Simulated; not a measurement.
**Run report: CaTi2O5, field-gradient calculation**

The run: field-gradient calculation of CaTi2O5 (Pmmn, 16 atoms in the cell). Method and program: DFT, r2SCAN, plane-wave PAW, default files, scalar-relativistic, frozen cores, no spin polarisation.

The structure derives from a Materials Project entry. It belongs to a series of runs on one base structure; here: functional r2SCAN. Figures and captions count atoms from 1; the log counts them from 0 in places.

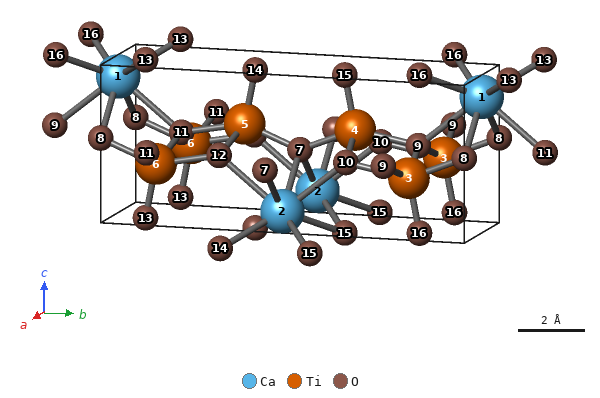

Fig. 1: The input geometry (ball-and-stick view of the cell of the calculation, seen slightly off an axis; bonded neighbours outside the cell are drawn too; atoms are numbered from 1 in the order of the input).

## Key numbers

```tsv
quantity	value
outcome	converged
space group (tolerance 0.01 Å)	Pmmn (59)
electrons treated	128
free energy	−19374.8648 eV
Fermi energy	7.666 eV
gap on the k-point mesh	3.46 eV
pressure	−1.40 GPa
field gradient V_zz (10²¹ V/m²)	Ca −3.37, Ca −3.37, Ti −1.88, Ti −1.88, Ti −1.88, Ti −1.88, O −2.33, O −2.33 (the first 8 of 16 sites)
largest force (length of the vector), held atoms and coordinates included	0.401 eV/Å
hardware	1 thread of Intel Xeon @ 2.90GHz (Ice Lake), 64 GiB of memory available, shared host
wall time	50 s
peak memory	1.1 GiB
```

## Input file
```yaml
crystal:
  lattice:
    - [3.61696897, 0.0, 0.0]
    - [0.0, 11.60996489, 0.0]
    - [0.0, 0.0, 4.89801972]
  atoms:
    - { symbol: Ca, position: [0.5, 0.0, 0.86213974] }
    - { symbol: Ca, position: [0.0, 0.5, 0.13786026] }
    - { symbol: Ti, position: [0.0, 0.84779478, 0.39283897] }
    - { symbol: Ti, position: [0.5, 0.65220522, 0.60716103] }
    - { symbol: Ti, position: [0.5, 0.34779478, 0.60716103] }
    - { symbol: Ti, position: [0.0, 0.15220522, 0.39283897] }
    - { symbol: O, position: [0.5, 0.5, 0.46270959] }
    - { symbol: O, position: [0.0, 0.0, 0.53729041] }
    - { symbol: O, position: [0.5, 0.82566331, 0.53067858] }
    - { symbol: O, position: [0.0, 0.67433669, 0.46932142] }
    - { symbol: O, position: [0.5, 0.17433669, 0.53067858] }
    - { symbol: O, position: [0.0, 0.32566331, 0.46932142] }
    - { symbol: O, position: [0.0, 0.1232449, 0.04844414] }
    - { symbol: O, position: [0.5, 0.3767551, 0.95155586] }
    - { symbol: O, position: [0.5, 0.6232449, 0.95155586] }
    - { symbol: O, position: [0.0, 0.8767551, 0.04844414] }
kpoints:
  mp_grid: { grid: [7, 2, 5] }
scf:
  occupations: { method: fermi_dirac, width: 0.02 }
hamiltonian:
  xc: r2scan
  pseudopotentials: { kind: paw, frozen_core: stored }
output:
  forces: true
  stress: true
  populations: true
  efg: { quadrupole_moments_barn: { Ca: -0.0408, Ti: 0.247, O: -0.02558 } }
```

Launched with:
```bash
dft run input.yaml --threads 1 --pin off --max-ram 3072MiB --backend cpu --events-out ev --progress --plain --runs-dir out
```

## Log
```
Engine: dft, x86_64-unknown-linux-gnu
Pseudopotentials: kind: paw
Pseudopotential: Ca, paw, valence charge 10, recommended cutoff 500 eV (meta_gga), Ca.paw
Pseudopotential: Ti, paw, valence charge 12, recommended cutoff 500 eV (meta_gga), Ti.paw
Pseudopotential: O, paw, valence charge 6, recommended cutoff 500 eV (meta_gga), O.paw
Functional definition: r2SCAN
  parameter k0 = 0.174
  parameter k1 = 0.065
  parameter a1 = 4.9479
  exchange = r2scan_x(k0 = k0, k1 = k1, a1 = a1)
  correlation = r2scan_c
Crystal: 16 atoms, lattice volume = 205.682 Å³
Basis set: ecut = 500 eV, 5187 PW (Γ), exchange–correlation on 108×360×144 points (64 copies of the dense FFT grid, shifted against one another)
Bands: 80, of which v1, the nominal top of the filled ones, is band 64 counted from 1 (63 counted from 0)
Symmetry: 8 space group operations
Space group: Pmmn (ITA 59), of the structure as read, at distance tolerance 5.9e-5 Å
k-points: 24 of 70
Non-local potential: Ca, projectors of the file, l = 0: 3, l = 1: 2, l = 2: 2
Non-local potential: Ti, projectors of the file, l = 0: 3, l = 1: 2, l = 2: 3, l = 3: 1
Non-local potential: O, projectors of the file, l = 0: 2, l = 1: 2, l = 2: 1
PAW form: soft (Blöchl's): semilocal exchange-correlation on the pseudo side does not see the compensation charge
PAW frozen core: Ca, as the file was generated: the input asks for it (`frozen_core: stored`)
PAW frozen core: Ti, as the file was generated: the input asks for it (`frozen_core: stored`)
PAW frozen core: O, as the file was generated: the input asks for it (`frozen_core: stored`)
PAW one-centre angular grid: Ca, 302 points (default); XC on 160 Gauss nodes
PAW one-centre angular grid: Ti, 590 points (default); XC on 160 Gauss nodes
PAW one-centre angular grid: O, 302 points (default); XC on 160 Gauss nodes
Initial density: superposition of atomic densities (neutral atoms: chi_scale 0, normalization atom), corrected by the library's trained network
Initial wavefunctions: pseudopotential atomic-orbital guess
Functional: x = r2scan, c = r2scan; τ floored in thin density (d = 2e-4 eV/Å³)
SCF iter   1: F=—  HF=-19374.705579 eV  |F-HF|=—  |Δ(HF+E_count)|=         —  Δρ=2.14e-2  dr2=1.27e0  dr2_τ=9.30e-1  ethr=1.77e-3  ⟨swp⟩=6.5  Hψ=7894  notcnv=0  defer=20
preconditioner: auto → Resta (q_TF=auto, 2.521 Å⁻¹)  ε∞=4.5  [insulator: Δε(μ)=3.949 eV  Ē_g=13.190 eV  σ=0.020 eV  W_gap=1.00  n_scr=60 (ndim 8)  ℏωp=24.8 eV  f_vac=0.078  D(μ)=0.00/eV (n_scr^D=0)  ε∞_Penn≈4.5]
SCF iter   2: F=—  HF=-19374.897120 eV  |F-HF|=—  |Δ(HF+E_count)|=   1.92e-1  Δρ=1.28e-2  dr2=2.28e-1  dr2_τ=7.56e-2  ethr=9.88e-4  ⟨swp⟩=3.8  Hψ=3878  notcnv=0  defer=240
SCF iter   3: F=—  HF=-19374.864929 eV  |F-HF|=—  |Δ(HF+E_count)|=   3.22e-2  Δρ=3.51e-3  dr2=1.67e-2  dr2_τ=1.53e-3  ethr=1.78e-4  ⟨swp⟩=2.0  Hψ=2636  notcnv=0  defer=240
SCF iter   4: F=—  HF=-19374.864599 eV  |F-HF|=—  |Δ(HF+E_count)|=   3.30e-4  Δρ=1.38e-3  dr2=2.64e-3  dr2_τ=5.38e-4  ethr=1.30e-5  ⟨swp⟩=2.0  Hψ=2504  notcnv=0  defer=240
SCF iter   5: F=—  HF=-19374.864560 eV  |F-HF|=—  |Δ(HF+E_count)|=   3.91e-5  Δρ=3.65e-4  dr2=2.28e-4  dr2_τ=4.35e-5  ethr=2.06e-6  ⟨swp⟩=2.0  Hψ=2640  notcnv=0  defer=240
SCF iter   6: F=—  HF=-19374.864583 eV  |F-HF|=—  |Δ(HF+E_count)|=   2.31e-5  Δρ=1.23e-4  dr2=3.92e-5  dr2_τ=2.69e-6  ethr=1.78e-7  ⟨swp⟩=2.0  Hψ=2363  notcnv=0  defer=240
SCF iter   7: F=—  HF=-19374.864790 eV  |F-HF|=—  |Δ(HF+E_count)|=   2.07e-4  Δρ=3.31e-5  dr2=2.40e-6  dr2_τ=1.94e-7  ethr=3.06e-8  ⟨swp⟩=2.0  Hψ=2646  notcnv=0  defer=240
SCF iter   8: F=—  HF=-19374.864791 eV  |F-HF|=—  |Δ(HF+E_count)|=   9.25e-7  Δρ=2.53e-5  dr2=1.20e-6  dr2_τ=1.34e-7  ethr=1.88e-9  ⟨swp⟩=2.0  Hψ=2640  notcnv=0  defer=240
SCF iter   9: F=-19374.864791 eV  HF=-19374.864791 eV  |F-HF|=1.10e-8  |Δ(HF+E_count)|=   1.52e-7  Δρ=5.27e-6  dr2=6.45e-8  dr2_τ=7.37e-9  ethr=7.81e-11  ⟨swp⟩=9.3  Hψ=9497  notcnv=0
SCF 1 converged in 9 iterations: F = -19374.864791 eV  dr2 = 6.45e-8
  greatest PAW one-centre occupation: 1.000 electrons in one spin orbital (limit 2), on the Ti atom at site 5 (counted from 0), in its partial waves of l = 1
SCF converged after 9 iterations
Free energy (F): -19374.864791 eV
Harris-Foulkes:  -19374.864791 eV  (|F-HF|=1.10e-8)
Internal energy: -19374.864791 eV  (E = F + TS)
E sigma→0 (E₀):  -19374.864791 eV
Fermi energy:    7.666080 eV
--- Per-component energies (eV) ---
  E_band       = -1327.082637
  E_kinetic    = 3416.938219
  E_local      = -9626.204278  (includes V_loc(G=0)·N_el)
  E_nonlocal   = 608.899561
  E_hartree    = 3666.513976
  E_xc         = -1387.641139
  E_vxc        = -1990.401633  (∫ρ·V_xc dr)
  E_paw        = -7546.781764  (= ΣΔE_a)
  E_vpaw       = -1199.728241  (= ΣTr[D̂ρ^β])
  E_aug_tail   = 0.010769  (compensation charges beyond the density's cutoff)
  E_vtau       = 130.374620  (kinetic-family band-sum trace: ∫τ·v_τ [+ j·A + Jᵃ·Aᵃ] dr)
  E_ewald      = -8506.600135
  E_smearing   = -0.000000  (= −TS)
  E_closure    = -0.000000  (closes the sum)
  Σ components = -19374.864791   (vs F -19374.864791, Δ=0.00e0)
--- Forces (eV/Å), atoms counted from 1 ---
  atom   1  Ca     0.00000000     0.00000000    -0.03205372
  atom   2  Ca    -0.00000000     0.00000000     0.03205372
  atom   3  Ti     0.00000000     0.14655293    -0.32454049
  atom   4  Ti    -0.00000000    -0.14655293     0.32454049
  atom   5  Ti    -0.00000000     0.14655293     0.32454049
  atom   6  Ti     0.00000000    -0.14655293    -0.32454049
  atom   7  O     -0.00000000     0.00000000     0.03574668
  atom   8  O      0.00000000     0.00000000    -0.03574668
  atom   9  O      0.00000000    -0.01964193    -0.03028846
  atom  10  O     -0.00000000     0.01964193     0.03028846
  atom  11  O      0.00000000     0.01964193    -0.03028846
  atom  12  O     -0.00000000    -0.01964193     0.03028846
  atom  13  O     -0.00000000     0.06884400     0.39494427
  atom  14  O      0.00000000    -0.06884400    -0.39494427
  atom  15  O      0.00000000     0.06884400    -0.39494427
  atom  16  O     -0.00000000    -0.06884400     0.39494427
  max |Σ_I F_I| component: 1.11e-16 eV/Å
--- Stress (GPa, compression-positive) ---
       -0.947727      -0.000000       0.000000
       -0.000000      -0.920479      -0.000000
        0.000000      -0.000000      -2.343060
  P = ⅓ Tr σ = -1.4038 GPa (-14.038 kbar)
--- PAW observables at the nuclei: V_zz in 10²¹ V/m², potentials from the cell's mean, atoms counted from 1 ---
  atom   1  Ca V_zz =    -3.371126   η = 0.4061   by run symmetry: allowed   C_q = +3.3257 MHz
            electrostatic potential = -2214.808427 V   contact ρ = none
  atom   2  Ca V_zz =    -3.371126   η = 0.4061   by run symmetry: allowed   C_q = +3.3257 MHz
            electrostatic potential = -2214.808427 V   contact ρ = none
  atom   3  Ti V_zz =    -1.881499   η = 0.6890   by run symmetry: allowed   C_q = -11.2371 MHz
            electrostatic potential = -2524.812596 V   contact ρ = none
  atom   4  Ti V_zz =    -1.881499   η = 0.6890   by run symmetry: allowed   C_q = -11.2371 MHz
            electrostatic potential = -2524.812596 V   contact ρ = none
  atom   5  Ti V_zz =    -1.881499   η = 0.6890   by run symmetry: allowed   C_q = -11.2371 MHz
            electrostatic potential = -2524.812596 V   contact ρ = none
  atom   6  Ti V_zz =    -1.881499   η = 0.6890   by run symmetry: allowed   C_q = -11.2371 MHz
            electrostatic potential = -2524.812596 V   contact ρ = none
  atom   7  O  V_zz =    -2.332304   η = 0.9321   by run symmetry: allowed   C_q = +1.4426 MHz
            electrostatic potential = -622.894172 V   contact ρ = none
  atom   8  O  V_zz =    -2.332304   η = 0.9321   by run symmetry: allowed   C_q = +1.4426 MHz
            electrostatic potential = -622.894172 V   contact ρ = none
  atom   9  O  V_zz =    +1.541642   η = 0.8906   by run symmetry: allowed   C_q = -0.9535 MHz
            electrostatic potential = -622.474279 V   contact ρ = none
  atom  10  O  V_zz =    +1.541642   η = 0.8906   by run symmetry: allowed   C_q = -0.9535 MHz
            electrostatic potential = -622.474279 V   contact ρ = none
  atom  11  O  V_zz =    +1.541642   η = 0.8906   by run symmetry: allowed   C_q = -0.9535 MHz
            electrostatic potential = -622.474279 V   contact ρ = none
  atom  12  O  V_zz =    +1.541642   η = 0.8906   by run symmetry: allowed   C_q = -0.9535 MHz
            electrostatic potential = -622.474279 V   contact ρ = none
  atom  13  O  V_zz =    +1.228150   η = 0.4841   by run symmetry: allowed   C_q = -0.7596 MHz
            electrostatic potential = -623.184211 V   contact ρ = none
  atom  14  O  V_zz =    +1.228150   η = 0.4841   by run symmetry: allowed   C_q = -0.7596 MHz
            electrostatic potential = -623.184211 V   contact ρ = none
  atom  15  O  V_zz =    +1.228150   η = 0.4841   by run symmetry: allowed   C_q = -0.7596 MHz
            electrostatic potential = -623.184211 V   contact ρ = none
  atom  16  O  V_zz =    +1.228150   η = 0.4841   by run symmetry: allowed   C_q = -0.7596 MHz
            electrostatic potential = -623.184211 V   contact ρ = none
--- Band table (eV; the first three rows and the last of 24) ---
  k-point 0: bands = ["-51.7056", "-51.7026", "-51.6800", "-51.6770", "-33.0038", "-33.0038", "-27.1343", "-27.1184", "-27.0687", "-27.0533", "-27.0126", "-26.9537", "-26.9505", "-26.9405", "-26.9123", "-26.8824", "-26.8791", "-26.8381", "-13.4661", "-13.4424", "-13.3670", "-13.3280", "-13.0131", "-13.0131", "-12.1028", "-11.8861", "-11.4251", "-11.3426", "-10.9952", "-10.8331", "-10.1033", "-10.0520", "-9.9522", "-9.9100", "2.2818", "2.3228", "2.3241", "2.5214", "2.5657", "2.7225", "2.7721", "3.0946", "3.2656", "3.4326", "3.7190", "3.8227", "3.9625", "4.1007", "4.3111", "4.4029", "4.4463", "4.6813", "4.6980", "4.7386", "4.8906", "4.9949", "4.9984", "5.0398", "5.1624", "5.2452", "5.2639", "5.2714", "5.4442", "5.9332", "9.3938", "10.0230", "10.3265", "10.7083", "10.7180", "11.3511", "11.3640", "11.6696", "11.8396", "11.8914", "12.0987", "12.1387", "12.2373", "12.3284", "12.4787", "12.5668"]
  k-point 1: bands = ["-51.7056", "-51.7026", "-51.6800", "-51.6770", "-33.0038", "-33.0038", "-27.1348", "-27.1191", "-27.0697", "-27.0547", "-27.0125", "-26.9536", "-26.9504", "-26.9405", "-26.9124", "-26.8824", "-26.8791", "-26.8380", "-13.4925", "-13.4599", "-13.3490", "-13.3189", "-13.0130", "-13.0129", "-12.0504", "-11.9037", "-11.4038", "-11.3516", "-10.9576", "-10.8198", "-10.1349", "-10.0723", "-9.9482", "-9.8885", "2.2689", "2.2775", "2.2973", "2.5157", "2.5445", "2.5919", "2.6985", "2.9540", "2.9765", "3.4188", "3.4710", "3.7265", "4.1738", "4.2234", "4.2692", "4.3040", "4.3866", "4.5436", "4.7002", "4.8765", "4.8848", "4.9593", "5.0990", "5.1597", "5.2674", "5.3090", "5.3289", "5.5360", "5.5378", "5.9108", "9.4169", "10.0200", "10.3553", "10.6855", "10.7297", "11.2712", "11.3356", "11.6872", "11.8862", "12.0451", "12.1747", "12.2337", "12.3267", "12.4423", "12.4756", "12.5425"]
  k-point 2: bands = ["-51.7055", "-51.7026", "-51.6800", "-51.6770", "-33.0038", "-33.0037", "-27.1356", "-27.1203", "-27.0714", "-27.0570", "-27.0124", "-26.9535", "-26.9504", "-26.9404", "-26.9126", "-26.8824", "-26.8791", "-26.8379", "-13.5322", "-13.4872", "-13.3172", "-13.3061", "-13.0128", "-13.0127", "-11.9678", "-11.9326", "-11.3750", "-11.3663", "-10.8841", "-10.7930", "-10.1918", "-10.1133", "-9.9376", "-9.8578", "2.2222", "2.2483", "2.2555", "2.3329", "2.4981", "2.5183", "2.6586", "2.7473", "2.7964", "3.0521", "3.3974", "3.5985", "4.1461", "4.2064", "4.2112", "4.2875", "4.3943", "4.4632", "4.7137", "4.7963", "4.8944", "5.0802", "5.2264", "5.2884", "5.4249", "5.4876", "5.6368", "5.6661", "5.7754", "5.8832", "9.4560", "10.0148", "10.4025", "10.6845", "10.7478", "11.0831", "11.3341", "11.6488", "12.0361", "12.2205", "12.2400", "12.3317", "12.3689", "12.3895", "12.4946", "12.7539"]
  k-point 23: bands = ["-51.6904", "-51.6904", "-51.6840", "-51.6840", "-32.9877", "-32.9877", "-27.1314", "-27.1314", "-27.1088", "-27.1088", "-27.0484", "-27.0484", "-27.0235", "-27.0235", "-26.9148", "-26.9148", "-26.8567", "-26.8567", "-13.5088", "-13.5088", "-13.2832", "-13.2832", "-13.1968", "-13.1968", "-11.3454", "-11.3454", "-11.1858", "-11.1858", "-10.7709", "-10.7709", "-10.0269", "-10.0269", "-9.9351", "-9.9351", "1.7450", "1.7450", "2.1021", "2.1021", "2.8197", "2.8197", "2.9171", "2.9171", "3.0920", "3.0920", "3.2887", "3.2887", "3.6448", "3.6448", "4.0333", "4.0333", "4.2791", "4.2791", "4.5685", "4.5685", "5.1318", "5.1318", "5.1769", "5.1769", "5.2462", "5.2462", "5.4555", "5.4555", "5.8052", "5.8052", "10.4420", "10.4420", "10.6589", "10.6589", "10.8558", "10.8558", "11.0022", "11.0022", "11.1990", "11.1990", "11.6386", "11.6386", "12.2258", "12.2258", "12.3884", "12.3884"]
--- Löwdin populations: 16 sites ---
  site symbol       q [e]
     0     Ca      8.2866
     1     Ca      8.2866
     2     Ti     10.6523
     3     Ti     10.6523
     4     Ti     10.6523
     5     Ti     10.6523
     6      O      6.8602
     7      O      6.8602
     8      O      6.7983
     9      O      6.7983
    10      O      6.7983
    11      O      6.7983
    12      O      6.7831
    13      O      6.7831
    14      O      6.7831
    15      O      6.7831
  spilling = 0.006028 (of n_electrons = 128.000000)
```

## File populations.tsv
```
# site	symbol	l	j	q
# orbitals = lowdin
# n_electrons = 128.000000
# spilling = 0.006028
0	Ca	0_3S	-	1.987000
0	Ca	0_4S	-	0.310797
0	Ca	1_3P	-	5.988778
1	Ca	0_3S	-	1.987000
1	Ca	0_4S	-	0.310797
1	Ca	1_3P	-	5.988778
2	Ti	0_3S	-	1.929725
2	Ti	0_4S	-	0.408413
2	Ti	1_3P	-	5.977926
2	Ti	2_3D	-	2.336254
3	Ti	0_3S	-	1.929725
3	Ti	0_4S	-	0.408413
3	Ti	1_3P	-	5.977926
3	Ti	2_3D	-	2.336254
4	Ti	0_3S	-	1.929725
4	Ti	0_4S	-	0.408413
4	Ti	1_3P	-	5.977926
4	Ti	2_3D	-	2.336254
5	Ti	0_3S	-	1.929725
5	Ti	0_4S	-	0.408413
5	Ti	1_3P	-	5.977926
5	Ti	2_3D	-	2.336254
6	O	0_2S	-	1.780293
6	O	1_2P	-	5.079929
7	O	0_2S	-	1.780293
7	O	1_2P	-	5.079929
8	O	0_2S	-	1.761192
8	O	1_2P	-	5.037081
9	O	0_2S	-	1.761192
9	O	1_2P	-	5.037081
10	O	0_2S	-	1.761192
10	O	1_2P	-	5.037081
11	O	0_2S	-	1.761192
11	O	1_2P	-	5.037081
12	O	0_2S	-	1.827189
12	O	1_2P	-	4.955910
13	O	0_2S	-	1.827189
13	O	1_2P	-	4.955910
14	O	0_2S	-	1.827189
14	O	1_2P	-	4.955910
15	O	0_2S	-	1.827189
15	O	1_2P	-	4.955910
```

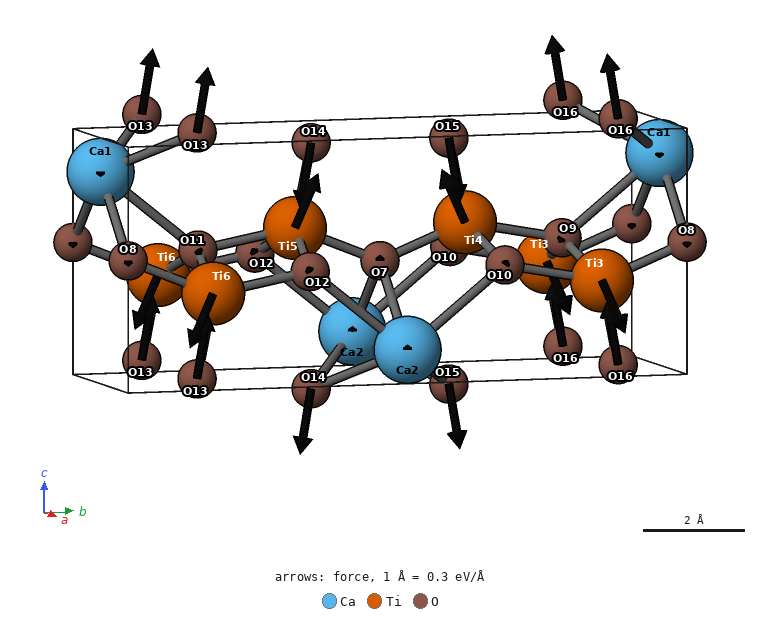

Fig. 2: Forces on the atoms as black arrows (ball-and-stick view of the cell of the calculation, seen slightly off an axis; atoms are numbered from 1 in the order of the input). The largest act on O13, O14, O15, O16 (0.40 eV/Å); all 4 Ti atoms (0.36 eV/Å). The geometry is not a stationary point of this energy.

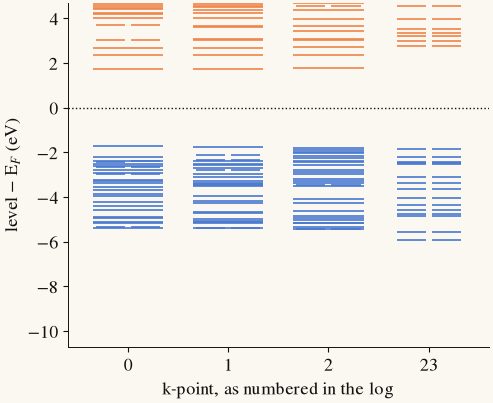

Fig. 3: Kohn–Sham levels near the Fermi level (dotted) at the few k-points that the log prints; levels within 0.02 eV of each other stand side by side. Among these points the highest filled and lowest empty levels are 3.46 eV apart, which is the gap on the mesh.
